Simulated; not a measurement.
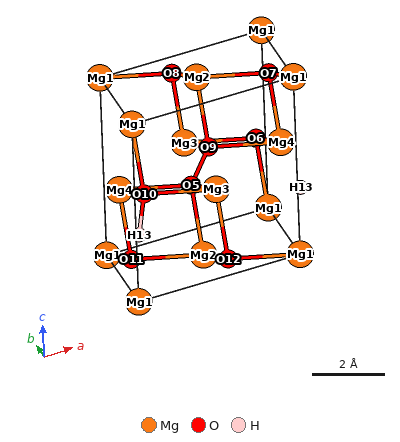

The input geometry (ball-and-stick view of the cell of the calculation, seen slightly off an axis; atoms are numbered from 1 in the order of the input).

# Mg₄HO₈ (charge +1): geometry relaxation (part 1 of 3)

System: Mg₄HO₈ (defect cell, 13 atoms in the cell, total charge +1).
Method: DFT LDA, scalar-relativistic, plane waves, PAW, PAW set soft_1, no spin polarisation.

The structure derives from a Materials Project entry. Figures and captions count atoms from 1; the log counts them from 0 in places.

The input
```yaml
crystal:
  lattice:
    - [-3.1159510607, -1.7989951837, 3.425573254]
    - [3.1159510607, -1.7989951837, 3.425573254]
    - [0.0, 3.5979903674, 3.425573254]
  atoms:
    - { symbol: Mg, position: [0.0, 0.0, 0.0] }
    - { symbol: Mg, position: [0.5, 0.5, 0.0] }
    - { symbol: Mg, position: [0.5, 0.0, 0.5] }
    - { symbol: Mg, position: [0.0, 0.5, 0.5] }
    - { symbol: O, position: [0.4294242759, 0.4294242759, 0.4294242759] }
    - { symbol: O, position: [0.9294242759, 0.9294242759, 0.4294242759] }
    - { symbol: O, position: [0.9294242759, 0.4294242759, 0.9294242759] }
    - { symbol: O, position: [0.4294242759, 0.9294242759, 0.9294242759] }
    - { symbol: O, position: [0.5705757241, 0.5705757241, 0.5705757241] }
    - { symbol: O, position: [0.0705757241, 0.0705757241, 0.5705757241] }
    - { symbol: O, position: [0.0705757241, 0.5705757241, 0.0705757241] }
    - { symbol: O, position: [0.5705757241, 0.0705757241, 0.0705757241] }
    - { symbol: H, position: [1.0416873991, 1.1250207325, 0.3333540658] }
total_charge: 1
basis:
  ecutwfc: 420
kpoints:
  mp_grid: { grid: [6, 6, 6] }
hamiltonian:
  xc: lda
  pseudopotentials: { kind: paw, paw: { folder: soft_1 } }
scf:
  occupations: { method: gaussian, width: 0.05 }
output:
  forces: true
  stress: true
  eigenvalues: true
  write_density: true
  write_potential: true
  elf: true
  volumetric_format: npy
relax:
  adjacent_minimum: "off"
  f_tol: 0.03
  max_steps: 40
```

Machine: 4 threads of Arm Neoverse V2, 24 GiB of memory available, shared host.

Run as:
```bash
dft run input.yaml --threads 4 --pin off --max-ram 8192MiB --backend cpu --events-out ev --progress --plain --runs-dir out
```

Output
```
Warning: [file] the record states the generating functional pbe (its physics header spells it `PBE`), which answers neither for hamiltonian.xc's functional nor for the lda family's — results may be inconsistent (PPs are generated against a specific XC)
Warning: [file] the record states the generating functional pbe (its physics header spells it `PBE`), which answers neither for hamiltonian.xc's functional nor for the lda family's — results may be inconsistent (PPs are generated against a specific XC)
Warning: [file] the record states the generating functional pbe (its physics header spells it `PBE`), which answers neither for hamiltonian.xc's functional nor for the lda family's — results may be inconsistent (PPs are generated against a specific XC)
Warning: output.stress: scf.convergence.dr2_threshold = 1e-7 eV (the SCF's general default) is looser than the 1.3e-9 eV advised for a printed stress (1e-10 eV for each atom of the cell: 13). What an SCF threshold leaves in a stress goes as its square root, and in the free energy as the threshold itself, and one threshold admits the most on a small cell: of the crystals measured, under no hybrid functional and no lock of the moments, on runs that ended without the residual-converged pass, on stresses that held no estimate of that error, the worst erred by over 100 MPa in a component at 1e-7 eV an atom and by under 5 at 1e-10. Every solve of this run answers to scf.convergence.dr2_threshold, and the tensor of one is reported: a single SCF on the reported geometry and on this run's grids (its basis.xc_grid and basis.ecutrho_ratio typed), with scf.convergence.dr2_threshold at 1.3e-9 eV or tighter, prints it and tightens no other solve. Else set scf.convergence.dr2_threshold to 1.3e-9 eV or tighter. The threshold is an SCF's pass mark: one that does not reach it within its budget of iterations ends unconverged, or closes short of it on a stop that the run arms, and scf.convergence.dr2_threshold's page says what that costs each kind of run
Engine: dft, aarch64-unknown-linux-gnu
Pseudopotentials: kind: paw
Pseudopotential: Mg, paw, valence charge 10, recommended cutoff 420 eV (normal), [file]
Pseudopotential: O, paw, valence charge 6, recommended cutoff 420 eV (normal), [file]
Pseudopotential: H, paw, valence charge 1, recommended cutoff 420 eV (normal), [file]
Functional definition: SPW92
  exchange = slater_x
  correlation = pw_c
Crystal: 13 atoms, lattice volume = 115.214 Å³
Basis set: ecut = 420 eV, 2261 PW (Γ)
Bands: 57, of which v1, the nominal top of the filled ones, is band 44 counted from 1 (43 counted from 0)
Symmetry: 1 space group operations
Space group: P1 (ITA 1), of the structure as read, at distance tolerance 4.9e-5 Å
k-points: 112 of 216 (time reversal used)
Non-local potential: Mg, projectors of the file, l = 0: 3, l = 1: 2, l = 2: 1
Non-local potential: O, projectors of the file, l = 0: 2, l = 1: 2, l = 2: 1
Non-local potential: H, projectors of the file, l = 0: 2, l = 1: 1
PAW form: soft (Blöchl's): semilocal exchange-correlation on the pseudo side does not see the compensation charge
PAW frozen core: Mg, regenerated for the run's functional, and the local potential with it (the file was generated under x = pbe(κ = 0.804, μ = 0.2195149727645171), c = pbe(β = 0.06672455060314922))
PAW frozen core: O, regenerated for the run's functional, and the local potential with it (the file was generated under x = pbe(κ = 0.804, μ = 0.2195149727645171), c = pbe(β = 0.06672455060314922))
PAW one-centre angular grid: Mg, 110 points (default); XC on 64 Gauss nodes
PAW one-centre angular grid: O, 110 points (default); XC on 64 Gauss nodes
PAW one-centre angular grid: H, 110 points (default); XC on 64 Gauss nodes
Initial density: superposition of atomic densities (chi_scale 0.1, normalization cell, long waves kept (reshape's long-wave potential 0.01 eV rms))
Initial wavefunctions: pseudopotential atomic-orbital guess
Functional: x = slater, c = lda
SCF iter   1: F=—  HF=-12077.803276 eV  |F-HF|=—  |Δ(HF+E_count)|=         —  Δρ=1.51e-1  dr2=1.78e1  ethr=3.10e-3  ⟨swp⟩=6.0  Hψ=27173  notcnv=0  defer=36
preconditioner: auto → Resta (q_TF=auto, 2.608 Å⁻¹)  ε∞=3.7  [insulator: Δε(μ)=3.104 eV  Ē_g=15.801 eV  σ=0.050 eV  W_gap=1.00  n_scr=26 (ndim 8)  ℏωp=25.9 eV  f_vac=0.000  D(μ)=0.00/eV (n_scr^D=0)  ε∞_Penn≈3.7]
SCF iter   2: F=—  HF=-12071.999653 eV  |F-HF|=—  |Δ(HF+E_count)|=    5.80e0  Δρ=7.49e-2  dr2=4.92e0  ethr=3.10e-3  ⟨swp⟩=3.0  Hψ=13045  notcnv=0  defer=858
SCF iter   3: F=—  HF=-12070.059567 eV  |F-HF|=—  |Δ(HF+E_count)|=    1.94e0  Δρ=1.07e-2  dr2=1.85e-1  ethr=3.10e-3  ⟨swp⟩=3.0  Hψ=11179  notcnv=0  defer=858
SCF iter   4: F=—  HF=-12069.996935 eV  |F-HF|=—  |Δ(HF+E_count)|=   6.26e-2  Δρ=3.08e-3  dr2=1.10e-2  ethr=2.10e-4  ⟨swp⟩=3.1  Hψ=12890  notcnv=0  defer=869
SCF iter   5: F=—  HF=-12069.994799 eV  |F-HF|=—  |Δ(HF+E_count)|=   2.14e-3  Δρ=7.40e-4  dr2=4.75e-4  ethr=1.25e-5  ⟨swp⟩=2.0  Hψ=7730  notcnv=0  defer=869
SCF iter   6: F=—  HF=-12069.994789 eV  |F-HF|=—  |Δ(HF+E_count)|=   9.57e-6  Δρ=1.36e-4  dr2=2.34e-5  ethr=5.39e-7  ⟨swp⟩=2.0  Hψ=8640  notcnv=0  defer=869
SCF iter   7: F=-12069.994787 eV  HF=-12069.994788 eV  |F-HF|=1.18e-6  |Δ(HF+E_count)|=   1.10e-6  Δρ=4.40e-5  dr2=2.07e-6  ethr=2.56e-8  ⟨swp⟩=18.4  Hψ=63915  notcnv=0
SCF 1 converged in 7 iterations: F = -12069.994787 eV  dr2 = 2.07e-6
  greatest PAW one-centre occupation: 1.001 electrons in one spin orbital (limit 2), on the Mg atom at site 0 (counted from 0), in its partial waves of l = 1
relax step   1: F+E_penalty+E_count = -12069.99478687 eV  Δ(F+E_penalty+E_count) = +0.000e0 eV  max|allowed force component| = 2.599e0 eV/Å  Δτ_max = 0.0000 Å  (7 SCF iters, dr2 threshold 2.25e-5 eV, accepted)
Initial density: handed on by an earlier stage of this run
Initial wavefunctions: those handed on with the density
iter 1 solved again at ethr=1.40e-4 eV; its pass at ethr=3.10e-3 eV (dr2=1.23e-1 eV) is discarded
SCF iter   1: F=—  HF=-12070.268458 eV  |F-HF|=—  |Δ(HF+E_count)|=         —  Δρ=1.74e-2  dr2=1.24e-1  ethr=1.40e-4  ⟨swp⟩=1.0  Hψ=21693  notcnv=0  defer=893
preconditioner: auto → Resta (q_TF=auto, 2.608 Å⁻¹)  ε∞=3.7  [insulator: Δε(μ)=1.223 eV  Ē_g=15.743 eV  σ=0.050 eV  W_gap=1.00  n_scr=26 (ndim 8)  ℏωp=25.9 eV  f_vac=0.030  D(μ)=0.00/eV (n_scr^D=0)  ε∞_Penn≈3.7]
SCF iter   2: F=—  HF=-12070.242918 eV  |F-HF|=—  |Δ(HF+E_count)|=   2.55e-2  Δρ=8.86e-3  dr2=3.30e-2  ethr=1.40e-4  ⟨swp⟩=2.0  Hψ=6053  notcnv=0  defer=893
SCF iter   3: F=—  HF=-12070.238339 eV  |F-HF|=—  |Δ(HF+E_count)|=   4.58e-3  Δρ=3.52e-3  dr2=1.08e-2  ethr=3.75e-5  ⟨swp⟩=2.0  Hψ=10533  notcnv=0  defer=893
SCF iter   4: F=—  HF=-12070.236208 eV  |F-HF|=—  |Δ(HF+E_count)|=   2.13e-3  Δρ=6.19e-4  dr2=2.49e-4  ethr=1.22e-5  ⟨swp⟩=2.0  Hψ=8432  notcnv=0  defer=893
SCF iter   5: F=—  HF=-12070.236236 eV  |F-HF|=—  |Δ(HF+E_count)|=   2.76e-5  Δρ=1.86e-4  dr2=2.60e-5  ethr=1.14e-7  ⟨swp⟩=16.0  Hψ=60432  notcnv=0
SCF iter   6: F=-12070.236230 eV  HF=-12070.236234 eV  |F-HF|=4.40e-6  |Δ(HF+E_count)|=   2.06e-6  Δρ=7.85e-5  dr2=6.32e-6  ethr=2.95e-8  ⟨swp⟩=12.1  Hψ=59249  notcnv=0
SCF 2 converged in 6 iterations: F = -12070.236230 eV  dr2 = 6.32e-6
[... from here on the iterations of each SCF are left out, up to the last one ...]
relax step   2: F+E_penalty+E_count = -12070.23622955 eV  Δ(F+E_penalty+E_count) = -2.414e-1 eV  max|allowed force component| = 1.825e0 eV/Å  Δτ_max = 0.0786 Å  (6 SCF iters, dr2 threshold 1.00e-4 eV, accepted)
preconditioner: auto → Resta (q_TF=auto, 2.608 Å⁻¹)  ε∞=3.7  [insulator: Δε(μ)=0.293 eV  Ē_g=15.639 eV  σ=0.050 eV  W_gap=1.00  n_scr=26 (ndim 8)  ℏωp=25.9 eV  f_vac=0.029  D(μ)=0.00/eV (n_scr^D=0)  ε∞_Penn≈3.7]
SCF 3 converged in 7 iterations: F = -12070.432636 eV  dr2 = 4.32e-6
relax step   3: F+E_penalty+E_count = -12070.43263623 eV  Δ(F+E_penalty+E_count) = -1.964e-1 eV  max|allowed force component| = 9.271e-1 eV/Å  Δτ_max = 0.1186 Å  (7 SCF iters, dr2 threshold 1.00e-4 eV, accepted)
preconditioner: auto → LDOS  [metal: Δε(μ)=0.002 eV  Ē_g=15.735 eV  σ=0.050 eV  W_gap=0.02  n_scr=26 (ndim 8)  ℏωp=25.9 eV  f_vac=0.036  D(μ)=10.77/eV (n_scr^D=130)  β→1.0]
preconditioner: auto → Resta (q_TF=auto, 2.608 Å⁻¹)  ε∞=3.7  [insulator: Δε(μ)=0.083 eV  Ē_g=15.683 eV  σ=0.050 eV  W_gap=0.76  n_scr=26 (ndim 8)  ℏωp=25.9 eV  f_vac=0.034  D(μ)=0.17/eV (n_scr^D=0)  ε∞_Penn≈3.7  β→0.5]
SCF 4 converged in 10 iterations: F = -12070.682449 eV  dr2 = 7.89e-6
relax step   4: F+E_penalty+E_count = -12070.68244873 eV  Δ(F+E_penalty+E_count) = -2.498e-1 eV  max|allowed force component| = 1.103e0 eV/Å  Δτ_max = 0.1854 Å  (10 SCF iters, dr2 threshold 1.00e-4 eV, accepted)
preconditioner: auto → LDOS  [metal: Δε(μ)=0.001 eV  Ē_g=16.063 eV  σ=0.050 eV  W_gap=0.01  n_scr=26 (ndim 8)  ℏωp=25.9 eV  f_vac=0.038  D(μ)=11.49/eV (n_scr^D=154)  β→1.0]
preconditioner: auto → Resta (q_TF=auto, 2.608 Å⁻¹)  ε∞=3.7  [insulator: Δε(μ)=0.177 eV  Ē_g=15.891 eV  σ=0.050 eV  W_gap=0.99  n_scr=26 (ndim 8)  ℏωp=25.9 eV  f_vac=0.040  D(μ)=0.01/eV (n_scr^D=0)  ε∞_Penn≈3.7  β→0.5]
SCF 5 converged in 13 iterations: F = -12070.790635 eV  dr2 = 1.45e-6
relax step   5: F+E_penalty+E_count = -12070.79063452 eV  Δ(F+E_penalty+E_count) = -1.082e-1 eV  max|allowed force component| = 1.491e0 eV/Å  Δτ_max = 0.1961 Å  (13 SCF iters, dr2 threshold 1.00e-4 eV, accepted)
preconditioner: auto → LDOS  [metal: Δε(μ)=0.016 eV  Ē_g=15.927 eV  σ=0.050 eV  W_gap=0.18  n_scr=26 (ndim 8)  ℏωp=25.9 eV  f_vac=0.034  D(μ)=3.04/eV (n_scr^D=20)  β→1.0]
SCF 6 converged in 9 iterations: F = -12070.930661 eV  dr2 = 1.65e-6
  Residual-converged pass: ⟨swp⟩=1.0  Hψ=6832  notcnv=0  max |occ|·‖R‖ = 7.0e-9 eV (tolerance 1.0e-8 eV)  dr2=1.65e-6  dr2_onsite=5.70e-8  max |Δocc| = 5.9e-13
relax step   6: F+E_penalty+E_count = -12070.93066133 eV  Δ(F+E_penalty+E_count) = -1.400e-1 eV  max|allowed force component| = 7.049e-1 eV/Å  Δτ_max = 0.1074 Å  (9 SCF iters, dr2 threshold 1.00e-4 eV, accepted)
preconditioner: auto → LDOS  [metal: Δε(μ)=0.000 eV  Ē_g=16.031 eV  σ=0.050 eV  W_gap=0.01  n_scr=26 (ndim 8)  ℏωp=25.9 eV  f_vac=0.040  D(μ)=12.92/eV (n_scr^D=196)  β→1.0]
SCF 7 converged in 10 iterations: F = -12071.147702 eV  dr2 = 5.86e-6
relax step   7: F+E_penalty+E_count = -12071.14770176 eV  Δ(F+E_penalty+E_count) = -2.170e-1 eV  max|allowed force component| = 5.996e-1 eV/Å  Δτ_max = 0.2000 Å  (10 SCF iters, dr2 threshold 1.00e-4 eV, accepted)
preconditioner: auto → LDOS  [metal: Δε(μ)=0.003 eV  Ē_g=16.224 eV  σ=0.050 eV  W_gap=0.04  n_scr=26 (ndim 8)  ℏωp=25.9 eV  f_vac=0.041  D(μ)=13.94/eV (n_scr^D=196)  β→1.0]
SCF 8 converged in 11 iterations: F = -12071.223482 eV  dr2 = 9.50e-6
relax step   8: F+E_penalty+E_count = -12071.22348230 eV  Δ(F+E_penalty+E_count) = -7.578e-2 eV  max|allowed force component| = 8.311e-1 eV/Å  Δτ_max = 0.1979 Å  (11 SCF iters, dr2 threshold 8.03e-5 eV, accepted)
preconditioner: auto → LDOS  [metal: Δε(μ)=0.006 eV  Ē_g=16.156 eV  σ=0.050 eV  W_gap=0.07  n_scr=26 (ndim 8)  ℏωp=25.9 eV  f_vac=0.044  D(μ)=14.79/eV (n_scr^D=208)  β→1.0]
SCF 9 converged in 11 iterations: F = -12071.246921 eV  dr2 = 5.76e-6
relax step   9: F+E_penalty+E_count = -12071.24692095 eV  Δ(F+E_penalty+E_count) = -2.344e-2 eV  max|allowed force component| = 1.597e0 eV/Å  Δτ_max = 0.2000 Å  (11 SCF iters, dr2 threshold 1.00e-4 eV, accepted)
preconditioner: auto → LDOS  [metal: Δε(μ)=0.004 eV  Ē_g=16.038 eV  σ=0.050 eV  W_gap=0.04  n_scr=26 (ndim 8)  ℏωp=25.9 eV  f_vac=0.046  D(μ)=16.16/eV (n_scr^D=232)  β→1.0]
SCF 10 converged in 11 iterations: F = -12071.267510 eV  dr2 = 3.23e-6
  Residual-converged pass: ⟨swp⟩=1.0  Hψ=6832  notcnv=0  max |occ|·‖R‖ = 7.0e-9 eV (tolerance 1.0e-8 eV)  dr2=3.23e-6  dr2_onsite=1.16e-7  max |Δocc| = 1.3e-10
relax step  10: F+E_penalty+E_count = -12071.26750974 eV  Δ(F+E_penalty+E_count) = -2.059e-2 eV  max|allowed force component| = 8.825e-1 eV/Å  Δτ_max = 0.1221 Å  (11 SCF iters, dr2 threshold 1.00e-4 eV, accepted)
preconditioner: auto → LDOS  [metal: Δε(μ)=0.010 eV  Ē_g=16.148 eV  σ=0.050 eV  W_gap=0.11  n_scr=26 (ndim 8)  ℏωp=25.9 eV  f_vac=0.043  D(μ)=15.87/eV (n_scr^D=226)  β→1.0]
SCF 11 converged in 10 iterations: F = -12071.306287 eV  dr2 = 5.90e-6
  Residual-converged pass: ⟨swp⟩=1.0  Hψ=6833  notcnv=0  max |occ|·‖R‖ = 7.0e-9 eV (tolerance 1.0e-8 eV)  dr2=5.90e-6  dr2_onsite=2.04e-7  max |Δocc| = 1.5e-10
relax step  11: F+E_penalty+E_count = -12071.30628704 eV  Δ(F+E_penalty+E_count) = -3.878e-2 eV  max|allowed force component| = 1.923e-2 eV/Å  Δτ_max = 0.0326 Å  (10 SCF iters, dr2 threshold 1.00e-4 eV, accepted)
iter 1 solved again at ethr=6.71e-9 eV; its pass at ethr=3.10e-3 eV (dr2=5.90e-6 eV) is discarded
```

Run time: the LDA relaxation behind this (13 atoms in its input) took 6.2 min of wall time on 4 threads of Arm Neoverse V2. The machine was shared with other jobs. The program was a development build.
